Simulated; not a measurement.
# C6H8BN: single points with varied inputs, part 2 of 2

Gaussian basis; the settings change from run to run.

## (9) r2SCAN/cc-pVTZ

Options: atoms shaken by 0.08 Å.

Contents of in.yaml:

```yaml
crystal:
  periodic: [false, false, false]
  atoms:
    - {symbol: B, position_ang: [2.341752, -0.153644, 1.539865]}
    - {symbol: N, position_ang: [1.117811, -0.563965, 1.456360]}
    - {symbol: C, position_ang: [0.143821, -0.046821, 0.469327]}
    - {symbol: C, position_ang: [0.472434, 0.459243, -0.554726]}
    - {symbol: C, position_ang: [-0.342264, 0.742376, -1.828437]}
    - {symbol: C, position_ang: [-1.681272, 0.453306, -1.580764]}
    - {symbol: C, position_ang: [-2.140626, -0.400364, -0.525685]}
    - {symbol: C, position_ang: [-1.186907, -0.548568, 0.588025]}
    - {symbol: H, position_ang: [2.961594, -0.490090, 2.606492]}
    - {symbol: H, position_ang: [3.081821, 0.470270, 0.701857]}
    - {symbol: H, position_ang: [0.642859, -0.958993, 2.258576]}
    - {symbol: H, position_ang: [1.500679, 0.923548, -0.750408]}
    - {symbol: H, position_ang: [0.034305, 1.311093, -2.501471]}
    - {symbol: H, position_ang: [-2.387467, 0.648087, -2.282248]}
    - {symbol: H, position_ang: [-3.034452, -0.724793, -0.313509]}
    - {symbol: H, position_ang: [-1.422840, -1.191675, 1.369902]}
basis:
  gaussian: {orbitals: cc-pVTZ}
hamiltonian: {xc: {name: r2SCAN}}
output: {forces: true}
```

Started as:

```console
> dft run in.yaml --threads 4 --pin off --events-out ev --progress --plain --max-ram 11315MiB
```

The program printed, shortened:

```text
Functional definition: r2SCAN
  name "r2SCAN"
  cite "Furness, Kaplan, Ning, Perdew & Sun, J. Phys. Chem. Lett. 11, 8208 (2020) doi:10.1021/acs.jpclett.0c02405"
  cite "Furness, Kaplan, Ning, Perdew & Sun, J. Phys. Chem. Lett. 11, 9248 (2020) doi:10.1021/acs.jpclett.0c03077"
  parent r2scan
[...]
1851 factors; their error is unknown
[...]
mean field -8513.45849530 eV, -312.8638290728 hartree, gradient 2.1e-5 eV, S^2 0.000000; 0 other end points of the search recorded, 0 dependent functions left out
[...]
reference -8513.45850915 eV, -312.8638295817 hartree; 28, 28 occupied and 324, 324 virtual orbitals, 1851 factors
Total energy: -8513.45850915 eV, -312.8638295817 hartree
Atom 0 at     2.341752    -0.153644     1.539865 Å, force     7.335755     1.254385     1.484134 eV/Å
Atom 1 at     1.117811    -0.563965     1.456360 Å, force    -5.778980     0.499753    -0.799586 eV/Å
[...]
Atom 6 at    -2.140626    -0.400364    -0.525685 Å, force     8.476010     3.180869     2.434065 eV/Å
Atom 7 at    -1.186907    -0.548568     0.588025 Å, force    -1.318879     0.581534    -3.743412 eV/Å
Atom 8 at     2.961594    -0.490090     2.606492 Å, force    -0.619212     0.326746    -1.180787 eV/Å
Atom 9 at     3.081821     0.470270     0.701857 Å, force    -1.397783    -0.684066     0.839408 eV/Å
Atom 10 at     0.642859    -0.958993     2.258576 Å, force     0.182508    -0.083945    -0.146607 eV/Å
Atom 11 at     1.500679     0.923548    -0.750408 Å, force    -1.075946    -1.197328     0.754536 eV/Å
Atom 12 at     0.034305     1.311093    -2.501471 Å, force     2.262356     3.427889    -4.550138 eV/Å
Atom 13 at    -2.387467     0.648087    -2.282248 Å, force    -2.023403     0.806621    -2.322249 eV/Å
Atom 14 at    -3.034452    -0.724793    -0.313509 Å, force    -4.965298    -1.552743     0.263959 eV/Å
Atom 15 at    -1.422840    -1.191675     1.369902 Å, force    -0.546249    -0.938291     1.482628 eV/Å
Dipole moment:    -0.477525    -0.031944    -0.065578 e Å
```

Run time: 7.5 s. Hardware: 4 threads of Arm Neoverse V2, shared host.

Largest force 19.028 eV/Å, dipole 2.32 D.

## (10) HF/def2-TZVPP

Contents of in.yaml:

```yaml
crystal:
  periodic: [false, false, false]
  atoms:
    - {symbol: B, position_ang: [2.426685, -0.153816, 1.561337]}
    - {symbol: N, position_ang: [1.076578, -0.471729, 1.422949]}
    - {symbol: C, position_ang: [0.165689, -0.171009, 0.397536]}
    - {symbol: C, position_ang: [0.534986, 0.554559, -0.732082]}
    - {symbol: C, position_ang: [-0.399111, 0.826118, -1.716180]}
    - {symbol: C, position_ang: [-1.709674, 0.384494, -1.597457]}
    - {symbol: C, position_ang: [-2.078524, -0.337741, -0.473966]}
    - {symbol: C, position_ang: [-1.149202, -0.613246, 0.515171]}
    - {symbol: H, position_ang: [2.981449, -0.534454, 2.549140]}
    - {symbol: H, position_ang: [2.998630, 0.472993, 0.722302]}
    - {symbol: H, position_ang: [0.648111, -1.005619, 2.164440]}
    - {symbol: H, position_ang: [1.553382, 0.904345, -0.837071]}
    - {symbol: H, position_ang: [-0.096087, 1.392188, -2.589742]}
    - {symbol: H, position_ang: [-2.434187, 0.601643, -2.372927]}
    - {symbol: H, position_ang: [-3.097053, -0.691536, -0.362476]}
    - {symbol: H, position_ang: [-1.444575, -1.179687, 1.393323]}
basis:
  gaussian: {orbitals: def2-TZVPP}
hamiltonian: {xc: {name: HF}}
```

The command is unchanged.

The program printed:

```text
Functional definition: HF
  name "HF"
  cite "Fock, Z. Phys. 61, 126 (1930) doi:10.1007/BF01340294"
  parent pbe
  exchange = exact_x
  correlation = 0
2277 factors; their error is unknown
mean field evaluation 1: about -8461.2660 eV, gradient 4.4e1 eV
mean field evaluation 2: about -8465.8076 eV, gradient 1.8e1 eV
mean field evaluation 4: about -8466.6083 eV, gradient 6.7e-1 eV
mean field evaluation 8: about -8466.7620 eV, gradient 1.0e0 eV
mean field -8466.76343737 eV, -311.1478173450 hartree, gradient 1.6e-5 eV, S^2 0.000000; 0 other end points of the search recorded, 0 dependent functions left out
reference -8466.76343737 eV, -311.1478173450 hartree; 28, 28 occupied and 332, 332 virtual orbitals, 2277 factors
Total energy: -8466.76343737 eV, -311.1478173450 hartree
```

Wall time 3 s (4 threads of Arm Neoverse V2, shared host); peak memory 0.94 GiB.

## (11) All runs side by side

```
               level  charge  multiplicity  geometry  functions  energy (eV)   time
   B2GP-PLYP/cc-pVDZ       0             1   relaxed        152    -8508.369  7.5 s
     wPBEh/def2-SVPD       0             1   relaxed        224    -8504.239   15 s
    CAM-B3LYP/6-31G*       1             2    shaken        136    -8474.446    6 s
       MP2/6-31++G**      -1             2   relaxed        200    -8491.473   12 s
r2SCAN50/aug-pcseg-2       0             1    shaken        552    -8515.880   30 s
       SVWN5/pcseg-2       0             1   relaxed        352    -8444.344  2.8 s
         RPA/cc-pVTZ       0             1    shaken        352    -8485.352   11 s
      r2SCAN/cc-pVTZ       0             1    shaken        352    -8513.459  7.5 s
       HF/def2-TZVPP       0             1   relaxed        360    -8466.763    3 s
```

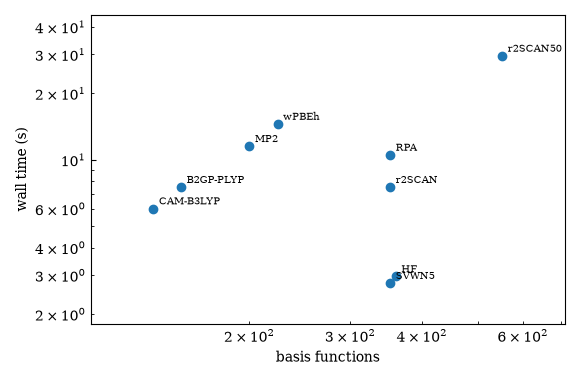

Wall time against the number of basis functions (shared host).

## (12) Summary of results

This closing draws on all 2 parts.

| quantity | value |
| --- | --- |
| runs | 9 |
| quickest | SVWN5/pcseg-2, 2.8 s |
| slowest | r2SCAN50/aug-pcseg-2, 30 s |
| spread of total energies, same state and geometry | 64.0 eV |
| dipole, same state and geometry | 1.48 to 1.52 D |

r2SCAN50/aug-pcseg-2 took 11 times as long as SVWN5/pcseg-2. The jobs differ in tasks and options as well as level. The totals spread over 64 eV; they can't be compared across methods or bases. At the PBE0-D4/def2-TZVP geometry and in the same state, the sound runs without point charges leave forces up to 0.71 eV/Å (SVWN5/pcseg-2), against 19.0 eV/Å where the atoms were moved.
